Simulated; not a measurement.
# Sb (Pm-3m, 1 atom in the cell): a soft mode frozen in

Which phase does Sb (Pm-3m, 1 atom in the cell) fall into along its unstable mode, and how much energy does it gain?

Method: DFT PBEsol, scalar-relativistic, plane waves, norm-conserving pseudopotentials.

This is not the structure that Sb takes at ambient pressure and room temperature (space group No. 166); it is a model or a phase of other conditions.

### 1. The starting structure

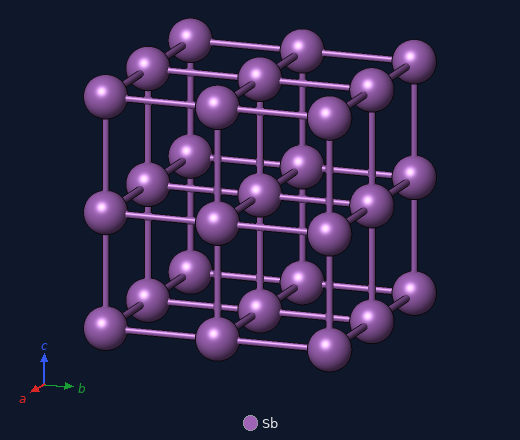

Start, viewed slightly off an axis; antimony purple. 2×2×2 cells are drawn. Some periodic images of atoms are drawn too.

### 2. The dispersion

The cell comes from relaxations at this level that are not shown. Stability and thermal properties need the whole zone. Linear response on a 4×4×4 q mesh gives force constants as far as a supercell of that size would.

The input, input.yaml:

```yaml
crystal:
  lattice:
    - [3.0602051925, 0.0, 0.0]
    - [0.0, 3.0602051925, 0.0]
    - [0.0, 0.0, 3.0602051925]
  atoms:
    - { symbol: Sb, position: [0.0, 0.0, 0.0] }
kpoints:
  mp_grid: { grid: [12, 12, 12] }
hamiltonian:
  xc: pbesol
  pseudopotentials: { kind: nc }
scf:
  occupations: { method: methfessel_paxton, width: 0.15 }
output:
  eigenvalues: true
phonons:
  method: dfpt
  qmesh: [4, 4, 4]
  temperatures: { t_max: 1000, t_step: 50 }
  qpath:
    path:
      - [[0.0, 0.0, 0.0], [0.0, 0.5, 0.0], [0.5, 0.5, 0.0], [0.0, 0.0, 0.0], [0.5, 0.5, 0.5], [0.0, 0.5, 0.0]]
      - [[0.5, 0.5, 0.5], [0.5, 0.5, 0.0]]
    npoints: 10
```

On the command line:

```bash
dft run input.yaml --threads 4 --pin off --max-ram 7168MiB --backend cpu --events-out ev --progress --plain --runs-dir out
```

Numbers of over 12 decimals in the logs are rounded to 6 here.

Output:

```text
Engine: dft, aarch64-unknown-linux-gnu
Pseudopotentials: kind: nc
Pseudopotential: Sb, nc, valence charge 15, recommended cutoff 1088.45545 eV (normal), Sb.nc.paw (PseudoDojo's, or run here from an input of PseudoDojo's: the run reads no file of this project's for it)
Functional definition: PBEsol
  exchange = pbesol_x
  correlation = pbesol_c
Crystal: 1 atoms, lattice volume = 28.658 Å³
Basis set: ecut = 1088.45545 eV, 2325 PW (Γ), exchange–correlation on 72×72×72 points (8 copies of the dense FFT grid, shifted against one another)
Bands: 12, of which v1, the nominal top of the filled ones, is band 8 counted from 1 (7 counted from 0)
Symmetry: 48 space group operations
k-points: 84 of 1728
Non-local potential: Sb, projectors of the file, l = 0: 2, l = 1: 2, l = 2: 2, l = 3: 2
Initial density: superposition of atomic densities (chi_scale 0.1, normalization cell)
Initial wavefunctions: pseudopotential atomic-orbital guess
Functional: x = pbesol(κ = 0.804, μ = 0.123457), c = pbesol(β = 0.046)
SCF iter   1: F=—  HF=-2469.728739 eV  |F-HF|=—  |Δ(HF+E_count)|=         —  Δρ=1.25e-2  dr2=3.61e-2  ethr=3.10e-3  ⟨swp⟩=5.5  Hψ=6371  notcnv=0
preconditioner: auto → none  [metal: Δε(μ)=0.092 eV  Ē_g=12.394 eV  σ=0.150 eV  W_gap=0.47  n_scr=6 (ndim 8)  ℏωp=15.5 eV  f_vac=0.000  D(μ)=0.78/eV (n_scr^D=6)  sad-step TF]
SCF iter   2: F=—  HF=-2469.725874 eV  |F-HF|=—  |Δ(HF+E_count)|=   2.86e-3  S|Δr|=    0.00e0  Δρ=8.11e-3  dr2=1.49e-2  ethr=2.41e-4  ⟨swp⟩=1.2  Hψ=1695  notcnv=0
SCF iter   3: F=—  HF=-2469.724520 eV  |F-HF|=—  |Δ(HF+E_count)|=   1.35e-3  S|Δr|=    0.00e0  Δρ=4.75e-4  dr2=6.13e-5  ethr=9.95e-5  ⟨swp⟩=1.4  Hψ=1145  notcnv=0
SCF iter   4: F=—  HF=-2469.724575 eV  |F-HF|=—  |Δ(HF+E_count)|=   5.48e-5  S|Δr|=    0.00e0  Δρ=2.92e-4  dr2=8.60e-6  ethr=4.09e-7  ⟨swp⟩=2.0  Hψ=1608  notcnv=0
SCF iter   5: F=—  HF=-2469.724578 eV  |F-HF|=—  |Δ(HF+E_count)|=   2.51e-6  S|Δr|=    0.00e0  Δρ=7.45e-5  dr2=6.03e-7  ethr=5.73e-8  ⟨swp⟩=2.0  Hψ=1594  notcnv=0
SCF iter   6: F=—  HF=-2469.724585 eV  |F-HF|=—  |Δ(HF+E_count)|=   7.53e-6  S|Δr|=    0.00e0  Δρ=3.43e-5  dr2=1.17e-7  ethr=4.02e-9  ⟨swp⟩=2.1  Hψ=1556  notcnv=0
SCF iter   7: F=—  HF=-2469.724585 eV  |F-HF|=—  |Δ(HF+E_count)|=   5.43e-8  S|Δr|=    0.00e0  Δρ=4.54e-6  dr2=2.12e-9  ethr=7.80e-10  ⟨swp⟩=2.0  Hψ=1404  notcnv=0
SCF iter   8: F=—  HF=-2469.724585 eV  |F-HF|=—  |Δ(HF+E_count)|=   1.25e-9  S|Δr|=    0.00e0  Δρ=5.71e-7  dr2=4.33e-11  ethr=1.41e-11  ⟨swp⟩=2.0  Hψ=1495  notcnv=0
SCF iter   9: F=-2469.724585 eV  HF=-2469.724585 eV  |F-HF|=4.55e-13  |Δ(HF+E_count)|=  2.68e-11  S|Δr|=    0.00e0  Δρ=6.56e-8  dr2=3.70e-13  ethr=1.00e-12  ⟨swp⟩=8.3  Hψ=5586  notcnv=0
SCF 1 converged in 9 iterations: F = -2469.724585 eV  dr2 = 3.70e-13
NSCF: frozen V_eff on 84 k-points
WARN: eigensolver did not converge in 17 slots of this pass, the one above among them; of largest residual over every band (k=18): 1 band(s) unlocked (lowest unlocked band 11, counted from 0; max residual 5.70e-4 eV among the unlocked bands, 5.70e-4 eV over every band); of lowest unlocked band (k=3): band 11
NSCF: frozen V_eff on 196 k-points
DFPT response loops at q = (0, 0, 0) (fractional): preconditioner auto → Kerker (q_TF=auto, 2.449 Å⁻¹) (partly filled bands, converged f_vac=0.000); β = 1.00, the filter's whole step (`scf.mixing.beta` (0.50) is not read by the response loops under this deck's `scf.mixing.preconditioner`; to damp them name `kerker` or `kerker_dos`, under which they read `scf.mixing.beta`, and type it under 1.00, their step now; both keys bind the ground state too); Broyden in place of MSR1
NSCF: frozen V_eff on 1176 k-points
DFPT response loops at q = (0, 0, 0.25) (fractional): mixed as the last ones told, above
NSCF: frozen V_eff on 686 k-points
DFPT response loops at q = (0, 0, -0.5) (fractional): mixed as the last ones told, above
NSCF: frozen V_eff on 2016 k-points
DFPT response loops at q = (0, 0.25, 0.25) (fractional): mixed as the last ones told, above
NSCF: frozen V_eff on 1176 k-points
DFPT response loops at q = (0, 0.25, -0.5) (fractional): mixed as the last ones told, above
NSCF: frozen V_eff on 686 k-points
DFPT response loops at q = (0, -0.5, -0.5) (fractional): mixed as the last ones told, above
NSCF: frozen V_eff on 1872 k-points
DFPT response loops at q = (0.25, 0.25, 0.25) (fractional): mixed as the last ones told, above
NSCF: frozen V_eff on 2016 k-points
DFPT response loops at q = (0.25, 0.25, -0.5) (fractional): mixed as the last ones told, above
NSCF: frozen V_eff on 1176 k-points
DFPT response loops at q = (0.25, -0.5, -0.5) (fractional): mixed as the last ones told, above
NSCF: frozen V_eff on 392 k-points
DFPT response loops at q = (-0.5, -0.5, -0.5) (fractional): mixed as the last ones told, above
SCF converged after 9 iterations
Stability not checked: this state was not tested for a lower state beside it, because cold or Methfessel-Paxton smearing, or corrected tetrahedra, fill the levels in a way that the test cannot read (fill_not_monotonic; see scf.lower_state_search)
Free energy (F): -2469.724585 eV
Harris-Foulkes:  -2469.724585 eV  (|F-HF|=4.55e-13)
Internal energy: -2469.724077 eV  (E = F + TS)
E sigma→0 (E₀):  -2469.724458 eV
Entropy (-TS):   -0.000509 eV (-0.509 meV/atom)
Fermi energy:    10.999991 eV
--- Per-component energies (eV) ---
  E_band       = -153.486293
  E_kinetic    = 1449.385843
  E_local      = -1085.980896  (includes V_loc(G=0)·N_el)
  E_nonlocal   = -1299.900006
  E_hartree    = 580.027066
  E_xc         = -611.295115
  E_vxc        = -377.045359  (∫ρ·V_xc dr)
  E_ewald      = -1501.960969
  E_smearing   = -0.000509  (= −TS)
  E_closure    = 0.000000  (closes the sum)
  Σ components = -2469.724585   (vs F -2469.724585, Δ=0.00e0)
--- Band table (eV; the first three rows and the last of 84) ---
  k-point 0: bands = [... 4 lower, -18.0861, -1.8138, 14.2588, 14.2588, 14.2588, 18.1072, 18.1072, 19.2839]
  k-point 1: bands = [... 4 lower, -18.0858, -1.7089, 12.9941, 14.3634, 14.3634, 18.1939, 18.7728, 20.1459]
  k-point 2: bands = [... 4 lower, -18.0851, -1.3974, 10.8790, 14.6668, 14.6668, 18.4532, 19.1833, 22.6236]
  k-point 83: bands = [... 4 lower, -18.0015, 6.5597, 9.2180, 9.2180, 9.2180, 15.7282, 15.7282, 15.7282]
--- Phonons (Γ-DFPT): 1 representative perturbation + reference (Σ response iterations 3) ---
  ASR residual: 1.371e-4 → 0.000e0 eV/Å²; symmetrization residual: 8.132e-20 eV/Å²
  ASR residual per site (eV/Å²): 1.37e-4
  Γ frequencies (cm⁻¹): 0.00 0.00 0.00
--- Phonons (arbitrary-q DFPT): 10 irreducible q on the 4×4×4 mesh ---
  q = [0.0000, 0.0000, 0.0000] (star 1, of the zone-centre solve; hermiticity 1.61e-25, symmetrization 5.93e-16): 0.00 0.00 0.00
  q = [0.0000, 0.0000, 0.2500] (star 6, 2 solved perturbations in 924 linear systems a pass and spin channel, the states on 588 of 1728 k-point pairs; hermiticity 1.08e-12, symmetrization 3.49e-12, the responses' own estimated error 4.1e-4 eV/Å²): 29.91 29.91 96.38
  q = [0.0000, 0.0000, -0.5000] (star 3, 2 solved perturbations in 539 linear systems a pass and spin channel, the states on 343 of 1728 k-point pairs; hermiticity 2.43e-14, symmetrization 4.54e-12, the responses' own estimated error 3.5e-4 eV/Å²): 35.43 35.43 103.47
  q = [0.0000, 0.2500, 0.2500] (star 12, 2 solved perturbations in 1554 linear systems a pass and spin channel, the states on 1008 of 1728 k-point pairs; hermiticity 3.68e-14, symmetrization 4.10e-12, the responses' own estimated error 4.4e-4 eV/Å²): 43.04 99.03 117.86
  q = [0.0000, 0.2500, -0.5000] (star 12, 3 solved perturbations on 588 of 1728 k-point pairs; hermiticity 6.24e-14, symmetrization 3.07e-14, the responses' own estimated error 3.6e-4 eV/Å²): 46.79 86.09 109.39
  q = [0.0000, -0.5000, -0.5000] (star 3, 2 solved perturbations in 539 linear systems a pass and spin channel, the states on 343 of 1728 k-point pairs; hermiticity 2.64e-13, symmetrization 4.32e-12, the responses' own estimated error 3.5e-4 eV/Å²): 45.83 86.76 86.76
  q = [0.2500, 0.2500, 0.2500] (star 8, 1 solved perturbation on 936 of 1728 k-point pairs; hermiticity 1.35e-13, symmetrization 4.12e-12, the responses' own estimated error 4.4e-4 eV/Å²): 108.05 108.05 126.84
  q = [0.2500, 0.2500, -0.5000] (star 12, 2 solved perturbations in 1554 linear systems a pass and spin channel, the states on 1008 of 1728 k-point pairs; hermiticity 2.21e-14, symmetrization 2.62e-12, the responses' own estimated error 3.5e-4 eV/Å²): 74.43 105.99 115.65
  q = [0.2500, -0.5000, -0.5000] (star 6, 2 solved perturbations in 924 linear systems a pass and spin channel, the states on 588 of 1728 k-point pairs; hermiticity 3.15e-13, symmetrization 3.63e-12, the responses' own estimated error 3.5e-4 eV/Å²): 50.34 50.34 105.91
  q = [-0.5000, -0.5000, -0.5000] (star 1, 1 solved perturbation on 196 of 1728 k-point pairs; hermiticity 2.54e-13, symmetrization 4.39e-12, the responses' own estimated error 1.6e-4 eV/Å²): -131.65 -131.65 -131.65
  sum rule: each row above includes the acoustic sum rule's correction from the zone centre's row sums; it moved no ω² by more than (0.55 cm⁻¹)²
  mesh force constants: q→R imaginary residual 0.00e0; ASR residual 1.371e-4 → 0.000e0 eV/Å²; symmetrization residual 4.441e-15 eV/Å²
  interpolated dispersion: 62 rows × 3 modes
  density of states and harmonic sums: on the 20×20×20 q-mesh, interpolated from the force constants of a 4×4×4 supercell (no non-analytic term)
  largest difference from the sums on the solved wave vectors: F 1.57e-2 eV, S 1.66e-5 and C_V 3.01e-6 eV/K
  zero-point energy: 0.015460 eV/cell   skipped modes (ω ≤ 0): 54, of them read as no rigid motion or as one in doubt: 51 (1.031e-1 modes/cell left out, lowest -131.65 cm⁻¹)   left out of the sums: 3.45e-2 of the cell's modes: C_V's classical limit lies that fraction below 3 k_B per atom; for a crystal, a wire or a layer, F and S can be off by more, and a phonons.interpolated_qmesh denser along its periods is the remedy for the sampling
```

Elapsed: 2.6 min, on 4 threads of Arm Neoverse V2, shared host; peak memory 2.6 GiB; 10 min of CPU time.

The column dr2 measures how far the density is from self-consistency, as an energy; F and HF (Harris–Foulkes) agree once it is small.

Numbers from this step:

```
volume per atom                                         : 28.66 Å³
gap on the k-mesh                                       : 0 eV
sum-rule residual before enforcement                    : 1.37e-4 eV/Å²
lowest frequency on the path                            : -131.7 cm⁻¹
highest frequency on the path or at a solved wavevector : 126.8 cm⁻¹
lowest mode on the q mesh (acoustic modes at Γ apart)   : -131.7 cm⁻¹
```

Frequencies (cm⁻¹) solved at each irreducible wavevector; negative means imaginary. Frequencies by wavevector, by row:

```
q in reciprocal lattice units  star  mode 1  mode 2  mode 3
                        0 0 0     1       0       0       0
                     0 0 0.25     6    29.9    29.9    96.4
                     0 0 -0.5     3    35.4    35.4   103.5
                  0 0.25 0.25    12      43      99   117.9
                  0 0.25 -0.5    12    46.8    86.1   109.4
                  0 -0.5 -0.5     3    45.8    86.8    86.8
               0.25 0.25 0.25     8     108     108   126.8
               0.25 0.25 -0.5    12    74.4     106   115.7
               0.25 -0.5 -0.5     6    50.3    50.3   105.9
               -0.5 -0.5 -0.5     1  -131.7  -131.7  -131.7
```

Interpolated from a 4×4×4 q mesh. Phonon branches along the path, in cm⁻¹:

```
    point  branch 1  branch 2  branch 3
        Γ         0         0         0
        X        35        35       104
        M        46        87        87
        Γ         0         0         0
        R      -132      -132      -132
        X        35        35       104
jump to R      -132      -132      -132
        M        46        87        87
```

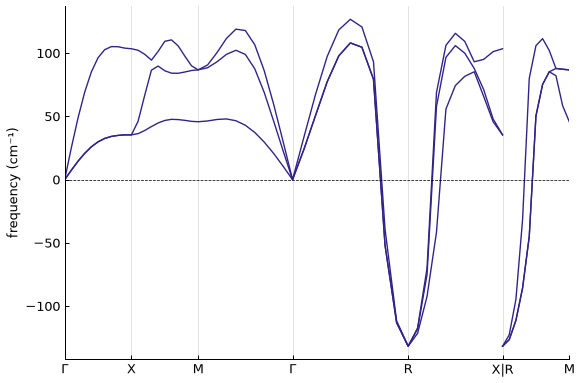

Phonon branches along the path.

Symmetry leaves 10 wavevectors to solve. The lowest mode among them, the acoustic zeros apart, lies at q = (-0.5, -0.5, -0.5) and is imaginary, 131.7i cm⁻¹, so the energy falls along it.

### 3. The mode frozen in, largest atomic shift 0 Å

The mode followed lies at q = (-0.5, -0.5, -0.5) with frequency 131.7i cm⁻¹ and is 3-fold degenerate, the softest among the wavevectors solved. At small amplitude the distorted cell has space group no. 166 by a symmetry search on the positions. The undistorted cell that holds it gives the zero of energy on the same k mesh.

System of this step: Sb. The structure is cubic, space group Pm-3m (No. 221). The conventional cell has a = 3.060 Å, b = 3.060 Å, c = 3.060 Å, α = 90.00°, β = 90.00°, γ = 90.00°. Sb has 6 Sb at 3.06 Å nearest.

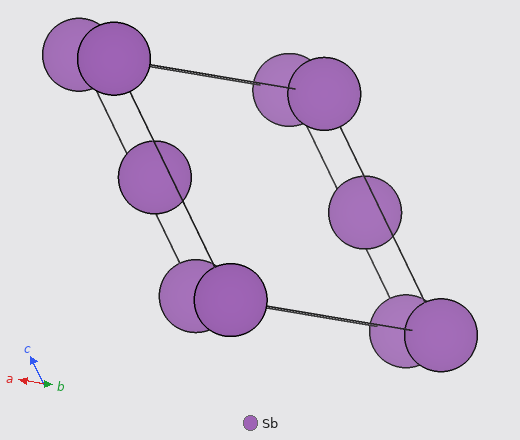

The cell of this step (antimony purple). Some periodic images of atoms are drawn too.

input.yaml, the sections that differ from step 2:

```yaml
crystal:
  lattice:
    - [3.0602051925, 3.0602051925, 0.0]
    - [3.0602051925, 0.0, 3.0602051925]
    - [3.0602051925, 0.0, -3.0602051925]
  atoms:
    - { symbol: Sb, position: [0.0, 0.0, 0.0] }
    - { symbol: Sb, position: [0.0, 0.5, 0.5] }
output:
  forces: true
  stress: true
  eigenvalues: true
# kpoints, hamiltonian, scf: as in step 2
# phonons: removed
```

Output:

```text
[...]
Crystal: 2 atoms, lattice volume = 57.317 Å³
Basis set: ecut = 1088.45545 eV, 4645 PW (Γ), exchange–correlation on 96×96×96 points (8 copies of the dense FFT grid, shifted against one another)
Bands: 19, of which v1, the nominal top of the filled ones, is band 15 counted from 1 (14 counted from 0)
Symmetry: 96 space group operations
[...]
k-points: 72 of 1728
[...]
--- Band table (eV; the first three rows and the last of 72) ---
  k-point 0: bands = [... 11 lower, 6.5642, 9.2211, 9.2211, 9.2211, 14.2615, 14.2615, 14.2615, 15.7293]
  k-point 1: bands = [... 11 lower, 6.1224, 9.2355, 9.2355, 9.5028, 13.8922, 13.8922, 13.9961, 15.6049]
  k-point 2: bands = [... 11 lower, 5.1663, 9.2874, 9.2874, 9.9847, 13.1150, 13.1150, 13.3928, 15.6452]
  k-point 71: bands = [... 11 lower, 1.7077, 5.8923, 5.8923, 11.1373, 11.1373, 16.0484, 16.0484, 17.3022]
[key lines of the parts left out:]
SCF converged after 7 iterations
Free energy (F): -4939.477724 eV
Fermi energy:    10.922172 eV
P = ⅓ Tr σ = -0.0084 GPa (-0.084 kbar)
```

The job ended after 2.8 s (4 threads; peak memory 0.56 GiB; 11 s of CPU time).

Numbers from this step:

```yaml
pressure: -0.008423 GPa
energy_from_the_undistorted_cell: 0 meV/atom
```

The run ends at a pressure of -0.01 GPa.

### 4. The mode frozen in, largest atomic shift 0.14 Å

The atoms are moved along the unstable eigenvector, the largest shift by 0.14 Å, with the cell fixed.

input.yaml, the sections that differ from step 3:

```yaml
crystal:
  lattice:
    - [3.0602051925, 3.0602051925, 0.0]
    - [3.0602051925, 0.0, 3.0602051925]
    - [3.0602051925, 0.0, -3.0602051925]
  atoms:
    - { symbol: Sb, position: [-0.026412947, 0.0132064735, 0.0396194206] }
    - { symbol: Sb, position: [0.026412947, 0.4867935265, 0.4603805794] }
# kpoints, hamiltonian, scf, output: as in step 3
```

Output:

```text
[...]
Crystal: 2 atoms, lattice volume = 57.317 Å³
Basis set: ecut = 1088.45545 eV, 4645 PW (Γ), exchange–correlation on 96×96×96 points (8 copies of the dense FFT grid, shifted against one another)
Bands: 19, of which v1, the nominal top of the filled ones, is band 15 counted from 1 (14 counted from 0)
Symmetry: 12 space group operations
[...]
k-points: 189 of 1728
[...]
--- Band table (eV; the first three rows and the last of 189) ---
  k-point 0: bands = [... 11 lower, 6.6453, 9.1307, 9.1307, 9.4144, 13.6365, 14.1123, 14.1123, 15.9239]
  k-point 1: bands = [... 11 lower, 6.2292, 9.1419, 9.1419, 9.6508, 13.4989, 13.8034, 13.8034, 16.0221]
  k-point 2: bands = [... 11 lower, 5.3096, 9.1831, 9.1831, 10.0371, 13.1024, 13.1024, 13.1633, 15.8407]
  k-point 188: bands = [... 11 lower, 1.4541, 6.2308, 6.9849, 10.4072, 11.7318, 15.7898, 15.8452, 16.6460]
[key lines of the parts left out:]
SCF converged after 7 iterations
Free energy (F): -4939.511492 eV
Fermi energy:    11.017583 eV
P = ⅓ Tr σ = 1.9110 GPa (19.110 kbar)
```

It took 7.2 s on 4 threads; peak memory 0.82 GiB.

This step gave:

```yaml
pressure: 1.911 GPa
energy_from_the_undistorted_cell: -17.02 meV/atom
```

The energy, extrapolated to zero smearing, is -17.02 meV/atom against the undistorted cell.

The run ends at a pressure of 1.91 GPa, with forces up to 0.13 eV/Å.

### 5. Energy along the mode, all amplitudes (two of the runs are shown above)

An imaginary frequency means negative curvature, so the energy should fall and then rise again as anharmonic terms take over.

This step gave:

- depth at the lowest point sampled: 17.02 meV/atom
- largest atomic shift at that point: 0.14 Å

Energy from the parent against largest atomic shift:

```
largest atomic shift (Å)  energy from the parent (meV/atom)
                  0.0000                                  0
                  0.0400                              -2.77
                  0.0800                              -11.9
                  0.1400                              -17.0
                  0.2200                               26.1
```

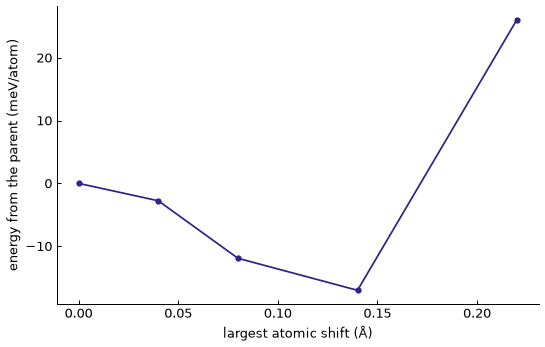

Energy from the parent against largest atomic shift.

Displacement at unit largest shift by atom:

```
atom   x (Å)   y (Å)   z (Å)   size
 Sb1   0.577  -0.577  -0.577  0.999
 Sb2  -0.577   0.577   0.577  0.999
```

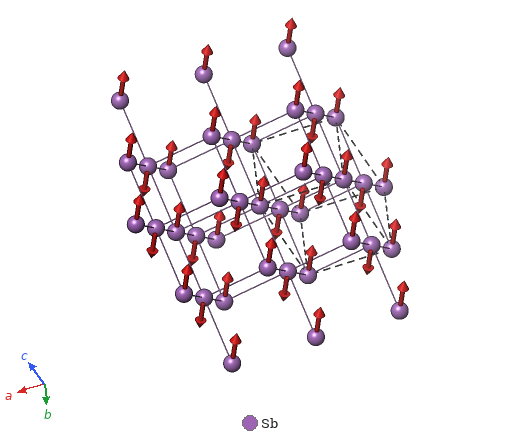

Displacement at unit largest shift as arrows, the longest 0.999 Å. 2×2×2 cells are drawn. Some periodic images of atoms are drawn too.

The lowest of the steps tried is at 0.14 Å, 17.0 meV/atom below the parent; the bottom of the well need not coincide with a step.

(Part 1 of 2 ends here.)

[Logs are printed without paths, hosts, clocks, repeated set-up lines and the standing remarks that a program may print on its own settings, such as how far it seeks lower states.]

[Hosts, paths, dates, database ids (printed as entryN), source tags and the programs' standing remarks are cut or masked in the printed files.]
